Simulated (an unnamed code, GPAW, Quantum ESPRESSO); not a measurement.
# The valence band of HfO2 as photoemission sees it, part 7 of 8

Wanted: projected DOS of HfO2, weighted into photoemission and X-ray emission spectra, at several levels of theory.

unnamed code, Quantum ESPRESSO 7.5 and GPAW 26.7.0; DFT, PBEsol, plane-wave PAW, default files, scalar-relativistic (the session's first sound run).

So far. Step 6 (Quantum ESPRESSO: self-consistent run): At this level the gap is 4.68 eV on the k-mesh of the self-consistent run, which can miss the band edges. Step 9 (Quantum ESPRESSO: bands): On this path the gap is indirect, 4.68 eV, with the valence top at Z and the conduction bottom at Γ. The least direct gap is 4.76 eV.

## 10. GPAW, plane waves

This step: DFT, PBEsol, PAW datasets of GPAW, plane waves, scalar-relativistic (GPAW 26.7.0).

GPAW, with its own PAW datasets and plane waves, is a further check on the main run's cell.

File run.py:

```python
import json
import numpy as np
from ase import Atoms
from ase.parallel import paropen
from gpaw import GPAW, PW, FermiDirac, Mixer, MixerDif, setup_paths

setup_paths.insert(0, '.')
atoms = Atoms(['Hf', 'Hf', 'O', 'O', 'O', 'O'],
              cell=[[3.558019, 0.0, 0.0], [0.0, 3.558019, 0.0], [0.0, 0.0, 5.171861]],
              scaled_positions=[[0.0, 0.0, 0.0], [0.5, 0.5, 0.5], [0.0, 0.5, 0.197208], [0.5, 0.0, 0.302792], [0.5, 0.0, 0.802792], [0.0, 0.5, 0.697208]],
              pbc=(True, True, True))
params = dict(mode=PW(500),
              xc='PBEsol',
              kpts={'size': (8, 8, 6), 'gamma': True},
              occupations=FermiDirac(0.02),
              nbands=-16,
              maxiter=200,
              txt='gs.txt')
atoms.calc = calc = GPAW(**params)
atoms.get_potential_energy()
ef = calc.get_fermi_level()
nk, ns = len(calc.get_ibz_k_points()), calc.get_number_of_spins()
out = dict(free=atoms.get_potential_energy(force_consistent=True), ef=ef, nel=calc.get_number_of_electrons(), cell=atoms.cell[:], frac=atoms.get_scaled_positions(wrap=False),
           eig=[[calc.get_eigenvalues(k, s) for k in range(nk)] for s in range(ns)], forces=atoms.get_forces(apply_constraint=False))
dense = calc.fixed_density(kpts={'size': (10, 10, 8), 'gamma': True}, txt='dos.txt')
out['eig_dense'] = [[dense.get_eigenvalues(k, s) for k in range(len(dense.get_ibz_k_points()))] for s in range(ns)]
dos = dense.dos(shift_fermi_level=False)
e = ef + np.arange(-36, 12, 0.05)
out['e'], out['dos'] = e - ef, dos.raw_dos(e, width=0.1)
kpts = [[0.0, 0.0, 0.0], [0.0, 0.05, 0.0], [0.0, 0.1, 0.0], [0.0, 0.15, 0.0], ..., [0.5, 0.5, 0.5]]  # list cut here
bands = calc.fixed_density(kpts=kpts, symmetry='off', txt='bands.txt', convergence={'bands': -4})
out['band_e'] = [[bands.get_eigenvalues(k, s) for k in range(len(kpts))] for s in range(ns)]
with paropen('out.json', 'w') as f:
    json.dump(out, f, default=lambda a: a.tolist())
```

Run with:

```
gpaw-setup -f PBEsol Hf > setup.log
gpaw-setup -f PBEsol O > setup.log
OMP_NUM_THREADS=1 mpirun -n 4 gpaw python run.py > run.log
```

Numbers of over 12 decimals in the logs are rounded to 6 here.

What it wrote:

```text
__  _  _
 | _ |_)|_||  |
 |__||  | ||/\| - 26.7.0

units:  Angstrom and eV
cores:  4
OpenMP: True

Versions:

Paths:

Git-hashes:

OMP_NUM_THREADS: 1

Environment variables:
  GPAW_CPUPY:          False
  GPAW_DEBUG:          False
  GPAW_MPI_BACKEND:    cgpaw
  GPAW_MPI_OPTIONS:    None
  GPAW_NO_C_EXTENSION: False
  GPAW_NO_GPU_MPI:     False
  GPAW_TRACE:          False
  GPAW_USE_GPUS:       False

Input parameters:
  mode=PW(ecut=500.0),
  kpts=MonkhorstPack(size=(8, 8, 6), gamma=True),
  maxiter=200,
  nbands=-16,
  occupations=Occupations(name='fermi-dirac', width=0.02, fixmagmom=False),
  xc=XC(name='PBEsol')

Diagonalizing LCAO Hamiltonian
Converting LCAO to pw mode
   .--------.
  /|        |
 * |        |
 |O| O      |
 | |  Hf    |
 | |        |
 |O.-O------.
 |/        /
 Hf-------*

Atoms  # Å, Bohr magnetons
|   | symbol |        x |        y |        z |    initial magnetic moments |
|---|--------|----------|----------|----------|-----------------------------|
| 0 |     Hf | 0.000000 | 0.000000 | 0.000000 | ( 0.0000,  0.0000,  0.0000) |
| 1 |     Hf | 1.779009 | 1.779009 | 2.585930 | ( 0.0000,  0.0000,  0.0000) |
| 2 |      O | 0.000000 | 1.779009 | 1.019932 | ( 0.0000,  0.0000,  0.0000) |
| 3 |      O | 1.779009 | 0.000000 | 1.565998 | ( 0.0000,  0.0000,  0.0000) |
| 4 |      O | 1.779009 | 0.000000 | 4.151929 | ( 0.0000,  0.0000,  0.0000) |
| 5 |      O | 0.000000 | 1.779009 | 3.605863 | ( 0.0000,  0.0000,  0.0000) |

Unit cell  # Å
| periodic |        x |        y |        z |  lengths |    angles |
|----------|----------|----------|----------|----------|-----------|
|      yes | 3.558019 | 0.000000 | 0.000000 | 3.558019 | 90.000000 |
|      yes | 0.000000 | 3.558019 | 0.000000 | 3.558019 | 90.000000 |
|      yes | 0.000000 | 0.000000 | 5.171861 | 5.171861 | 90.000000 |

Number of symmetries: 8
Symmetry operations  # r_c * U_cc + t_c -> r_c
|   | kind |            matrix            |
|---|------|------------------------------|
| 0 |  E   |  1, 0, 0,  0, 1, 0,  0, 0, 1 |
| 1 |  σ   |  1, 0, 0,  0,-1, 0,  0, 0, 1 |
| 2 |  C2  |  0, 1, 0,  1, 0, 0,  0, 0,-1 |
| 3 |  S4  |  0, 1, 0, -1, 0, 0,  0, 0,-1 |
| 4 |  S4  |  0,-1, 0,  1, 0, 0,  0, 0,-1 |
| 5 |  C2  |  0,-1, 0, -1, 0, 0,  0, 0,-1 |
| 6 |  σ   | -1, 0, 0,  0, 1, 0,  0, 0, 1 |
| 7 |  C2  | -1, 0, 0,  0,-1, 0,  0, 0, 1 |

BZ-sampling:
  Number of BZ points: 384
  Number of IBZ points: 60

  Monkhorst-Pack size: [8, 8, 6]
  Monkhorst-Pack shift: [0.0625, 0.0625, 0.083333]

K-points  # in reciprocal-cell coordinates
|     |                                coordinates |     weight |
|-----|--------------------------------------------|------------|
|   0 | (  0.00000000,   0.00000000,   0.00000000) | 0.00260417 |
|   1 | (  0.00000000,   0.00000000,   0.16666667) | 0.00520833 |
|   2 | (  0.00000000,   0.00000000,   0.33333333) | 0.00520833 |
|   3 | (  0.00000000,   0.00000000,   0.50000000) | 0.00260417 |
|   4 | (  0.12500000,   0.00000000,   0.00000000) | 0.01041667 |
|   5 | (  0.12500000,   0.00000000,   0.16666667) | 0.02083333 |
|   6 | (  0.12500000,   0.00000000,   0.33333333) | 0.02083333 |
|   7 | (  0.12500000,   0.00000000,   0.50000000) | 0.01041667 |
|   8 | (  0.12500000,   0.12500000,   0.00000000) | 0.01041667 |
|   9 | (  0.12500000,   0.12500000,   0.16666667) | 0.02083333 |
| ... |                                            |            |
|  59 | (  0.50000000,   0.50000000,   0.50000000) | 0.00260417 |

Plane wave coefficients: 1699
Cutoff: 500.0 eV

Spin-components: 1 (collinear spins)
Bands:           40
Projectors:      32
Spin-degeneracy: 2
Datatype:        complex128

  Storage: CPU
  Wave functions: 65_241_600 bytes (16_310_400 per core)
  Projectors: 42_407_040 bytes (10_601_760 per core)

Parallelization:
  kpt:    4
  domain: 1
  band:   1

Density:
  Valence electrons: 48.0
  Components: 1
  Grid points: [20 20 27]
  Charge: 0.0  # |e|

Potential:
  Grid points: [20 20 27]

species:
  Hf:
    name:    Hafnium
    Z:       72.0
    valence: 12
    core:    60
    charge:  0.0  # [|e|]
    compensation charges:
      type: gauss
      rc: 0.41  # [Å]
      lmax: 2
    cutoffs:
      filter: 2.36  # [Å]
      core: 4.02  # [Å]
    projectors
    | kind |    occ | energy [eV] | rcut [Å] |
    |------|--------|-------------|----------|
    |   5s |  2.000 |     -66.855 |    1.397 |
    |   6s |  2.000 |      -5.120 |    1.397 |
    |   5p |  6.000 |     -35.615 |    1.307 |
    |   6p |  0.000 |      -1.375 |    1.307 |
    |   5d |  2.000 |      -2.724 |    1.334 |
    |    d |        |      24.487 |    1.334 |

    Using partial waves for Hf as LCAO basis

  O:
    name:    Oxygen
    Z:       8.0
    valence: 6
    core:    2
    charge:  0.0  # [|e|]
    compensation charges:
      type: gauss
      rc: 0.21  # [Å]
      lmax: 2
    cutoffs:
      filter: 1.17  # [Å]
      core: 0.83  # [Å]
    projectors
    | kind |    occ | energy [eV] | rcut [Å] |
    |------|--------|-------------|----------|
    |   2s |  2.000 |     -23.808 |    0.688 |
    |   2p |  4.000 |      -8.972 |    0.598 |
    |    s |        |       3.404 |    0.688 |
    |    p |        |      18.239 |    0.598 |
    |    d |        |       0.000 |    0.619 |

    Using partial waves for O as LCAO basis

Reference energy: -827660.618381  # eV

eigensolver:
  PPCG
  Converge bands: occupied
  niter=2

density mixing:
  MSR1-Mixer
  Pratt-step length: 0.05
  Maximum mixing coefficient: 0.75
  Old densities: 10
  SVD Regularization: 0.005
  Good broyden scale: 1.0
  Trust region scale: 1.0
  Backstep threshold: 4.0
  History deletion threshold: 6.0
  Fourier metric: weight=20.0, sigma=0.015

occupation numbers:
  Fermi-Dirac:
    width: 0.0200  # eV

poisson solver:
  ecut: 4000.0  # eV

xc functional:
  name: PBEsol with 2 nearest neighbor stencil

convergence criteria:
- Maximum [total energy] change in last 3 cyles: 0.0005 eV / valence electron
- Maximum integral of absolute [dens]ity change: 0.0001 electrons / valence electron
- Maximum integral of absolute [eigenst]ate change: 4e-08 eV^2 / valence electron
maximum number of iterations: 200

SCF iterations
|iter     |      energy | eigst |  dens |
|---------|-------------|-------|-------|
|iter:   1|  -64.242277 | -0.03 |       |
|iter:   2|  -62.340368 | -1.86 | -0.83 |
|iter:   3|  -57.302372 | -0.79 | -0.89 |
|iter:   4|  -57.282154 | -2.62 | -1.49 |
|iter:   5|  -57.283385c| -3.01 | -1.74 |
|iter:   6|  -57.282973c| -4.71 | -2.83 |
|iter:   7|  -57.283014c| -5.99 | -3.33 |
|iter:   8|  -57.283019c| -6.97 | -3.85 |
|iter:   9|  -57.283018c| -7.66c| -4.51c|

Converged in 9 steps
Energy contributions relative to reference atoms: (reference = -827660.618381)

Energy contributions:
  Kinetic:          44.015586
  Coulomb:         -49.102045
  Zero:             -0.182522
  External:          0.000000
  Xc:              -52.014036
  Entropy:          -0.000000
  Spinorbit:         0.000000
  ----------------------------
  Free energy:     -57.283018
  Extrapolated:    -57.283018

dipole moment: (-32.955884, -32.955884, -18.845686)  # |e|*Ang

Fermi level: 8.701
Eigenvalues  # (at kpt = [0.000, 0.000, 0.000])
| band index |      eig [eV] | occ [0-2] |
|------------|---------------|-----------|
|          0 |       -52.557 |     2.000 |
|        ... |               |           |
|         16 |         4.830 |     2.000 |
|         17 |         4.830 |     2.000 |
|         18 |         6.189 |     2.000 |
|         19 |         6.189 |     2.000 |
|         20 |         6.812 |     2.000 |
|         21 |         7.374 |     2.000 |
|         22 |         7.416 |     2.000 |
|         23 |         7.416 |     2.000 |
|         24 |        12.146 |     0.000 |
|         25 |        12.158 |     0.000 |
|         26 |        13.417 |     0.000 |
|         27 |        13.631 |     0.000 |
|         28 |        13.908 |     0.000 |
|         29 |        15.035 |     0.000 |
|         30 |        16.567 |     0.000 |
|         31 |        16.567 |     0.000 |
|        ... |               |           |
|         39 |        25.291 |     0.000 |

Gap: 4.634 eV
Transition (v -> c):
  (s=0, k=3, n=23, [0.00, 0.00, 0.50]) -> (s=0, k=0, n=24, [0.00, 0.00, 0.00])
Direct/indirect transitions are different
Direct gap: 4.729 eV
Transition at: (s=0, k=0, n=23, [0.00, 0.00, 0.00])

Forces  # eV/Ang
|       x |       y |        z |
|---------|---------|----------|
| 0.00000 | 0.00000 |  0.00000 |  # Hf   0
| 0.00000 | 0.00000 |  0.00000 |  # Hf   1
| 0.00000 | 0.00000 |  0.20567 |  # O    2
| 0.00000 | 0.00000 | -0.22377 |  # O    3
| 0.00000 | 0.00000 | -0.20567 |  # O    4
| 0.00000 | 0.00000 |  0.22377 |  # O    5

```

Numbers from this step:

```
free energy                  : -57.2830 eV
Fermi energy                 : 8.701 eV
gap on the path              : 4.633 eV
least direct gap on the path : 4.729 eV
valence top on path          : 4.00e-4 eV
gap from the DOS mesh        : 4.634 eV
```

Electronic bands along the path, in eV, zero at the valence-band maximum; v1 is the highest filled band, c1 the lowest empty one:

| point | v4 | v3 | v2 | v1 | c1 | c2 | c3 | c4 |
| --- | --- | --- | --- | --- | --- | --- | --- | --- |
| Γ | -0.70 | -0.14 | -0.10 | -0.10 | 4.63 | 4.65 | 5.91 | 6.12 |
| X | -1.44 | -1.44 | -0.14 | -0.14 | 5.05 | 5.05 | 6.10 | 6.10 |
| M | -0.80 | -0.80 | -0.52 | -0.52 | 5.71 | 5.71 | 6.08 | 6.08 |
| Γ | -0.70 | -0.14 | -0.10 | -0.10 | 4.63 | 4.65 | 5.91 | 6.12 |
| Z | -0.63 | -0.63 | 0.00 | 0.00 | 5.31 | 5.31 | 5.64 | 5.64 |
| R | -1.41 | -1.41 | -0.96 | -0.96 | 5.19 | 5.19 | 5.55 | 5.55 |
| A | -1.42 | -1.42 | -0.02 | -0.02 | 5.92 | 5.92 | 6.25 | 6.25 |
| Z | -0.63 | -0.63 | 0.00 | 0.00 | 5.31 | 5.31 | 5.64 | 5.64 |
| jump to X | -1.44 | -1.44 | -0.14 | -0.14 | 5.05 | 5.05 | 6.10 | 6.10 |
| R | -1.41 | -1.41 | -0.96 | -0.96 | 5.19 | 5.19 | 5.55 | 5.55 |
| jump to M | -0.80 | -0.80 | -0.52 | -0.52 | 5.71 | 5.71 | 6.08 | 6.08 |
| A | -1.42 | -1.42 | -0.02 | -0.02 | 5.92 | 5.92 | 6.25 | 6.25 |

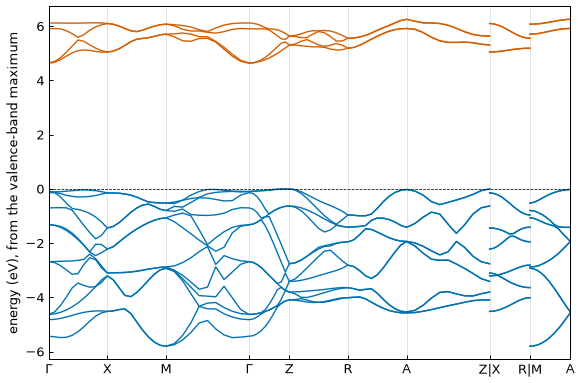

Electronic bands along the path; lines of filled and empty bands in two colours.

The DOS has structure finer than the step of the table below, so its rows give means over 2 eV, whole bins alone (the curve runs from -19.2 to 7.99 eV). Peaks (eV: height): -15.9: 10.8, -4.3: 7.20, -0.9: 7.45, -0.4: 6.49, 5.5: 8.96, 5.9: 10.7, 7.5: 6.90.

DOS against E, zero at the valence-band maximum; means over each step:

| E (eV) | DOS (states/eV/cell) |
| --- | --- |
| -18 | 0.352 |
| -16 | 3.65 |
| -14 | 0 |
| -12 | 0 |
| -10 | 0 |
| -8 | 0 |
| -6 | 0.315 |
| -4 | 4.68 |
| -2 | 4.13 |
| 0 | 2.87 |
| 2 | 0 |
| 4 | 0.0935 |
| 6 | 3.93 |

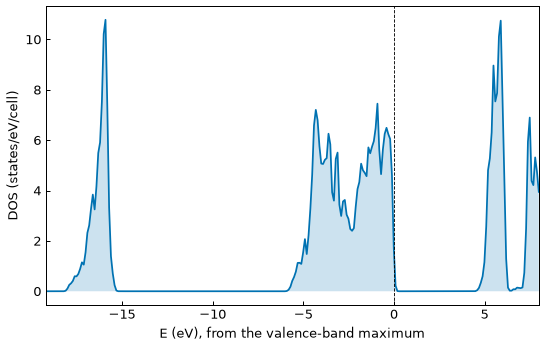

DOS against E.

(Continued in part 8 of 8.)

[Logs are printed without paths, hosts, clocks, repeated set-up lines and the standing remarks that a program may print on its own settings, such as how far it seeks lower states.]

[Hosts, paths, dates, database ids (printed as entryN), source tags and the programs' standing remarks are cut or masked in the printed files.]

[Maps of the electrostatic potential energy from the unnamed code leave out the sawtooth potential of an applied field or a dipole correction, so their vacuum need not be flat; work functions include it.]

[Peak lists hold at most the 14 tallest peaks of each spectrum; further lines can be left out.]
